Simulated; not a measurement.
## SmS: parallel and opposed starts

Wanted: the moments of SmS and the energy of each order that was tried.

Program: an electronic-structure code. Level of theory: PBE with U = 6 eV on Sm f; plane-wave spin-polarised DFT, collinear, default PAW files, self-consistent single point. Results are calculated unless marked as measured.

The database entry behind the starting cell differs from later determinations by our own check (inexact against later determinations), so it need not match the best structure at ambient conditions.

In doubt: a part-filled 4f shell, where there is one, can sit in one of many states, so energies may not be the lowest and differences between runs may mislead.

## (1) The starting structure

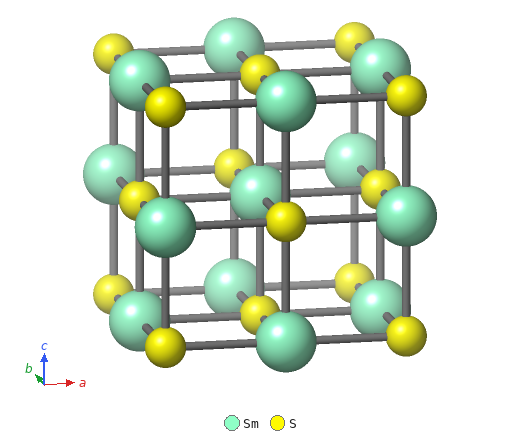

The starting structure, seen slightly off an axis (samarium green, sulfur yellow). This picture shows the conventional cell, with its axes. Some periodic images of atoms are drawn too.

## (2) Run 1 (ferro +)

The first start has every moment pointing the same way.

File input.yaml:

```yaml
crystal:
  lattice:
    - [0.0, 2.94, 2.94]
    - [2.94, 0.0, 2.94]
    - [2.94, 2.94, 0.0]
  atoms:
    - { symbol: Sm, position: [0.5, 0.5, 0.5], spin: 5.0 }
    - { symbol: S, position: [0.0, 0.0, 0.0] }
magnetization:
  spin_polarized: true
kpoints:
  mp_grid: { grid: [8, 8, 8] }
hamiltonian:
  xc: pbe
  hubbard: { sites: [{ species: Sm, l: f, u_eff: 6.0 }] }
scf:
  occupations: { method: fermi_dirac, width: 0.1 }
checkpoint:
  write: ground.run
  compress: false
  write_wavefunctions: false
  write_every: 100000
```

Run with:

```bash
> dft run input.yaml --threads 2 --pin off --max-ram 5120MiB --backend cpu --events-out ev --progress --plain --runs-dir out
```

Numbers of over 12 decimals in the logs are rounded to 6 here.

What it wrote:

```text
Sm: projections on atomic orbitals take those of the free atom [Kr 4d10] 4f6 5s2 5p6 5d0 6s2, of charge +0.00 (hamiltonian.pseudopotentials.projection_atoms); the dataset's partial waves leave at most 1.0e-3 of an orbital's norm unspanned inside its sphere
S: projections on atomic orbitals take those of the free atom [Ne] 3s2 3p4, of charge +0.00 (hamiltonian.pseudopotentials.projection_atoms); the dataset's partial waves leave at most 1.6e-7 of an orbital's norm unspanned inside its sphere
band count auto-derived: 19 (N_el = 22.0; filled up to band 11; 18 by the electrons, moments and atoms)
Engine: dft, aarch64-unknown-linux-gnu
Pseudopotentials: kind: paw
Pseudopotential: Sm, paw, valence charge 16, recommended cutoff 420 eV (normal), Sm.paw
Pseudopotential: S, paw, valence charge 6, recommended cutoff 420 eV (normal), S.paw
Functional definition: PBE
  parameter kappa = 0.804
  parameter beta = 0.066725
  exchange = pbe_x(kappa = kappa, mu = beta*pi^2/3)
  correlation = pbe_c(beta = beta)
Crystal: 2 atoms, lattice volume = 50.824 Å³
Basis set: ecut = 420 eV, 965 PW (Γ)
Bands: 22, of which v1, the nominal top of the filled ones, is band 11 counted from 1 (10 counted from 0)
Symmetry: 48 space group operations
Space group: Fm-3m (ITA 225), of the structure as read, at distance tolerance 3.7e-5 Å
Magnetic group: BNS 225.116 (UNI 1618), of the structure as read, at distance tolerance 3.7e-5 Å
k-points: 29 of 512
Non-local potential: Sm, projectors of the file, l = 0: 3, l = 1: 2, l = 2: 2, l = 3: 3
Non-local potential: S, projectors of the file, l = 0: 2, l = 1: 2, l = 2: 2
PAW form: soft (Blöchl's): semilocal exchange-correlation on the pseudo side does not see the compensation charge
PAW one-centre angular grid: Sm, 590 points (default); XC on 64 Gauss nodes
PAW one-centre angular grid: S, 110 points (default); XC on 64 Gauss nodes
Initial density: superposition of atomic densities (chi_scale 0.1, normalization cell, long waves kept (reshape's long-wave potential 0.00 eV rms))
Initial wavefunctions: pseudopotential atomic-orbital guess
Functional: x = pbe(κ = 0.804, μ = 0.219515), c = pbe(β = 0.066725)
SCF iter   1: F=—  HF=-9149.176657 eV  |F-HF|=—  |Δ(HF+E_count)|=         —  Δρ=1.64e-2 (↑1.64e-2 ↓1.25e-2)  dr2=4.96e-1  dr2_m=1.41e-2  M=5.322 μB ∫|m|=5.380 μB  β_m=0.30  ethr=3.10e-3  ⟨swp⟩=5.2  Hψ=6190  notcnv=0  defer=37
preconditioner: auto → Kerker (q_TF=auto, 2.373 Å⁻¹)  [metal: Δε(μ)=0.023 eV  Ē_g=13.799 eV  σ=0.100 eV  W_gap=0.06  n_scr=14 (ndim 8)  ℏωp=23.3 eV  f_vac=0.000  D(μ)=1.12/eV (n_scr^D=8)]
spin=Collinear: Kerker preconditioning applied to the charge; magnetization (m = ρ↑ − ρ↓) channel mixes plain (no charge-response kernel on spin).
SCF iter   2: F=—  HF=-9149.159006 eV  |F-HF|=—  |Δ(HF+E_count)|=   1.77e-2  Δρ=1.19e-2 (↑1.19e-2 ↓8.72e-3)  dr2=2.41e-1  dr2_m=9.61e-3  M=5.369 μB ∫|m|=5.426 μB  β_m=0.60  ethr=2.26e-3  ⟨swp⟩=1.9  Hψ=1956  notcnv=0
SCF iter   3: F=—  HF=-9149.111645 eV  |F-HF|=—  |Δ(HF+E_count)|=   4.74e-2  Δρ=3.51e-3 (↑3.51e-3 ↓2.55e-3)  dr2=1.27e-2  dr2_m=1.46e-3  M=5.400 μB ∫|m|=5.467 μB  β_m=0.66  ethr=1.09e-3  ⟨swp⟩=3.6  Hψ=2866  notcnv=0
SCF iter   4: F=—  HF=-9149.179336 eV  |F-HF|=—  |Δ(HF+E_count)|=   6.77e-2  Δρ=5.19e-3 (↑5.19e-3 ↓1.54e-3)  dr2=2.16e-2  dr2_m=3.27e-3  M=5.465 μB ∫|m|=5.541 μB  β_m=0.66  ethr=5.77e-5  ⟨swp⟩=2.0  Hψ=2121  notcnv=0
SCF iter   5: F=—  HF=-9149.179193 eV  |F-HF|=—  |Δ(HF+E_count)|=   1.43e-4  Δρ=2.36e-3 (↑2.36e-3 ↓9.38e-4)  dr2=4.53e-3  dr2_m=6.51e-4  M=5.475 μB ∫|m|=5.554 μB  β_m=0.83  ethr=5.77e-5  ⟨swp⟩=2.0  Hψ=2335  notcnv=0
SCF iter   6: F=—  HF=-9149.211827 eV  |F-HF|=—  |Δ(HF+E_count)|=   3.26e-2  Δρ=3.79e-3 (↑3.79e-3 ↓5.13e-4)  dr2=5.99e-3  dr2_m=1.89e-3  M=5.512 μB ∫|m|=5.597 μB  β_m=0.91  ethr=2.06e-5  ⟨swp⟩=2.0  Hψ=2357  notcnv=0
SCF iter   7: F=—  HF=-9149.232417 eV  |F-HF|=—  |Δ(HF+E_count)|=   2.06e-2  Δρ=2.40e-3 (↑2.40e-3 ↓3.16e-4)  dr2=2.29e-3  dr2_m=8.18e-4  M=5.528 μB ∫|m|=5.617 μB  β_m=0.86  ethr=2.06e-5  ⟨swp⟩=2.0  Hψ=2333  notcnv=0
SCF iter   8: F=—  HF=-9149.241919 eV  |F-HF|=—  |Δ(HF+E_count)|=   9.50e-3  Δρ=1.33e-3 (↑1.33e-3 ↓1.65e-4)  dr2=6.98e-4  dr2_m=2.46e-4  M=5.535 μB ∫|m|=5.624 μB  β_m=0.76  ethr=1.04e-5  ⟨swp⟩=2.0  Hψ=2235  notcnv=0
SCF iter   9: F=—  HF=-9149.253100 eV  |F-HF|=—  |Δ(HF+E_count)|=   1.12e-2  Δρ=7.80e-4 (↑7.80e-4 ↓6.11e-5)  dr2=2.74e-4  dr2_m=7.39e-5  M=5.543 μB ∫|m|=5.632 μB  β_m=0.73  ethr=3.17e-6  ⟨swp⟩=2.0  Hψ=2506  notcnv=0
SCF iter  10: F=—  HF=-9149.250101 eV  |F-HF|=—  |Δ(HF+E_count)|=         —  Δρ=5.48e-2 (↑5.48e-2 ↓4.63e-3)  dr2=1.40e0  dr2_m=3.59e-1  M=5.973 μB ∫|m|=6.114 μB  β_m=0.73  ethr=1.24e-6  ⟨swp⟩=2.0  Hψ=2304  notcnv=0
[...]
SCF iter  13: F=—  HF=-9150.320872 eV  |F-HF|=—  |Δ(HF+E_count)|=   2.27e-2  Δρ=6.19e-3 (↑6.19e-3 ↓2.12e-3)  dr2=1.57e-2  dr2_m=4.57e-3  M=6.000 μB ∫|m|=6.135 μB  β_m=0.91  ethr=1.24e-6  ⟨swp⟩=4.9  Hψ=5087  notcnv=0
SCF iter  14: F=—  HF=-9150.351114 eV  |F-HF|=—  |Δ(HF+E_count)|=   3.02e-2  Δρ=1.91e-3 (↑1.91e-3 ↓8.07e-4)  dr2=3.91e-3  dr2_m=3.68e-4  M=6.000 μB ∫|m|=6.133 μB  β_m=0.93  ethr=1.24e-6  ⟨swp⟩=3.6  Hψ=4208  notcnv=0
SCF iter  15: F=—  HF=-9150.351817 eV  |F-HF|=—  |Δ(HF+E_count)|=   7.03e-4  Δρ=2.50e-4 (↑2.50e-4 ↓2.42e-4)  dr2=1.62e-4  dr2_m=4.61e-6  M=6.000 μB ∫|m|=6.134 μB  β_m=0.97  ethr=1.24e-6  ⟨swp⟩=2.0  Hψ=2354  notcnv=0
SCF iter  16: F=—  HF=-9150.351977 eV  |F-HF|=—  |Δ(HF+E_count)|=   1.59e-4  Δρ=1.04e-4 (↑1.04e-4 ↓7.22e-5)  dr2=1.37e-5  dr2_m=1.18e-6  M=6.000 μB ∫|m|=6.136 μB  β_m=0.98  ethr=7.36e-7  ⟨swp⟩=2.8  Hψ=1989  notcnv=0
Symmetry: 12 space group operations
k-points: 65 of 512
Initial density: handed on by an earlier stage of this run
SCF iter   1: F=—  HF=-9150.358587 eV  |F-HF|=—  |Δ(HF+E_count)|=         —  Δρ=2.34e-2 (↑2.34e-2 ↓5.25e-4)  dr2=4.28e-2  dr2_m=6.60e-2  M=6.000 μB ∫|m|=6.134 μB  ethr=4.55e-6  ⟨swp⟩=8.6  Hψ=17711  notcnv=0  defer=56
iteration 1: the SCF starts in the orbital order of the open f shells that the search before it chose, by its bands or by converging an SCF in each of two, with that order's moments; the next order that was found lies 976 meV higher
preconditioner: auto → none  [insulator: Δε(μ)=0.261 eV  Ē_g=13.972 eV  σ=0.100 eV  W_gap=0.51  n_scr=14 (ndim 8)  ℏωp=23.3 eV  f_vac=0.000  D(μ)=0.07/eV (n_scr^D=0)  ε∞_Penn≈3.8]
SCF iter   2: F=—  HF=-9150.362684 eV  |F-HF|=—  |Δ(HF+E_count)|=   4.10e-3  Δρ=8.95e-4 (↑3.43e-4 ↓8.95e-4)  dr2=1.47e-4  dr2_m=1.06e-4  M=6.000 μB ∫|m|=6.134 μB  β_m=0.30  ethr=4.55e-6  ⟨swp⟩=2.5  Hψ=7126  notcnv=0
SCF iter   3: F=—  HF=-9150.362714 eV  |F-HF|=—  |Δ(HF+E_count)|=   2.98e-5  Δρ=6.38e-4 (↑1.33e-4 ↓6.38e-4)  dr2=4.64e-5  dr2_m=5.36e-5  M=6.000 μB ∫|m|=6.134 μB  β_m=0.45  ethr=6.70e-7  ⟨swp⟩=2.0  Hψ=4081  notcnv=0
SCF iter   4: F=—  HF=-9150.362768 eV  |F-HF|=—  |Δ(HF+E_count)|=   5.37e-5  Δρ=2.64e-4 (↑1.26e-4 ↓2.64e-4)  dr2=1.47e-5  dr2_m=1.15e-5  M=6.000 μB ∫|m|=6.134 μB  β_m=0.46  ethr=2.11e-7  ⟨swp⟩=2.9  Hψ=4891  notcnv=0
SCF iter   5: F=—  HF=-9150.362779 eV  |F-HF|=—  |Δ(HF+E_count)|=   1.11e-5  Δρ=3.12e-5 (↑3.05e-5 ↓3.12e-5)  dr2=5.36e-7  dr2_m=3.38e-7  M=6.000 μB ∫|m|=6.134 μB  β_m=0.45  ethr=6.68e-8  ⟨swp⟩=2.4  Hψ=4182  notcnv=0
SCF iter   6: F=-9150.362779 eV  HF=-9150.362779 eV  |F-HF|=7.34e-8  |Δ(HF+E_count)|=   3.94e-7  Δρ=1.21e-5 (↑1.21e-5 ↓7.64e-6)  dr2=2.98e-8  dr2_m=3.63e-8  M=6.000 μB ∫|m|=6.134 μB  ethr=4.55e-10  ⟨swp⟩=5.3  Hψ=12206  notcnv=0
SCF 1 converged in 6 iterations: F = -9150.362779 eV  dr2 = 2.98e-8
  greatest PAW one-centre occupation: 0.990 electrons in one spin orbital (limit 2), on the Sm atom at site 0 (counted from 0), in its partial waves of l = 0
SCF converged after 22 iterations (16 of them in the search for the orbital order of the open f shells)
Magnetization: 5.9999 μB (14.0000 up, 8.0000 down)
Absolute magnetization: 6.1336 μB (∫|ρ↑−ρ↓|, with the PAW one-centre terms)
Spin contamination: 0.0096 ħ² per cell (⟨S²⟩ above its minimum at these occupations)
Per-site moments (μB) at R_I (Å): [(5.823562, 1.21275), (-0.062694, 1.21275)]
Free energy (F): -9150.362779 eV
Harris-Foulkes:  -9150.362779 eV  (|F-HF|=7.34e-8)
Internal energy: -9150.359723 eV  (E = F + TS)
E sigma→0 (E₀):  -9150.361251 eV
Entropy (-TS):   -0.003056 eV (-1.528 meV/atom)
Fermi energy:    10.002344 eV
--- Per-component energies (eV) ---
  E_band       = -6.255121
  E_kinetic    = 439.359936
  E_local      = -1701.896217  (includes V_loc(G=0)·N_el)
  E_nonlocal   = 444.087079
  E_hartree    = 669.923546
  E_xc         = -272.404281
  E_vxc        = -278.847077  (∫ρ·V_xc dr)
  E_hubbard    = 0.218961  (on-site DFT+U / exact-exchange correction)
  E_vhub       = -17.475326  (the Hubbard potential's part of the band-sum identity)
  E_paw        = -6834.174877  (= ΣΔE_a)
  E_vpaw       = -231.329522  (= ΣTr[D̂ρ^β])
  E_aug_tail   = 0.000001  (compensation charges beyond the density's cutoff)
  E_ewald      = -1895.473871
  E_smearing   = -0.003056  (= −TS)
  E_closure    = -0.000000  (closes the sum)
  Σ components = -9150.362779   (vs F -9150.362779, Δ=0.00e0)
--- Band table (eV; the first three rows and the last of 130) ---
  k-point 0 ↑: bands = [... 7 lower, 8.2535, 8.8104, 8.9172, 8.9936, 8.9936, 9.9547, 9.9547, 11.9580, ... 7 higher]
  k-point 1 ↑: bands = [... 7 lower, 7.6517, 8.8114, 8.9011, 8.9488, 8.9488, 9.6646, 9.6646, 12.0883, ... 7 higher]
  k-point 2 ↑: bands = [... 7 lower, 7.1924, 8.8137, 8.8495, 8.8495, 8.9367, 9.2722, 9.2722, 12.3840, ... 7 higher]
  k-point 64 ↓: bands = [... 7 lower, 7.4608, 11.9838, 15.2994, 15.9684, 16.1021, 16.3928, 16.9328, 18.1095, ... 7 higher]
Occupation matrices written to <dir>
```

Elapsed: 53 s, on 2 threads of Arm Neoverse N1, shared host; peak memory 0.43 GiB.

Site moment by atom:

| atom | site moment (μB) |
| --- | --- |
| Sm1 | 5.82 |
| S2 | -0.06 |

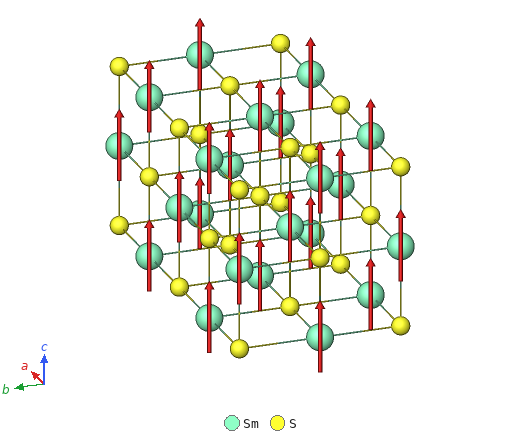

Site moment as arrows, the longest 5.82 μB. Up and down stand for the sign. Arrows give size and sign along the axis of quantisation, drawn up and down the page. 2×1×1 conventional cells are drawn. Some periodic images of atoms are drawn too.

The run ends ferromagnetic, with moments up to 5.82 μB.

(Part 1 of 2 ends here.)

[Logs and program files are shortened in this print: banners, set-up blocks, solver, clock and traceback lines can be left out without a mark of their own.]

[Logs are printed without paths, hosts, clocks, repeated set-up lines and the standing remarks that a program may print on its own settings, such as how far it seeks lower states.]

[Hosts, paths, dates, database ids (printed as entryN), source tags and the programs' standing remarks are cut or masked in the printed files.]

[Where a cell is said to come from a database of computed structures, the database is the Materials Project.]
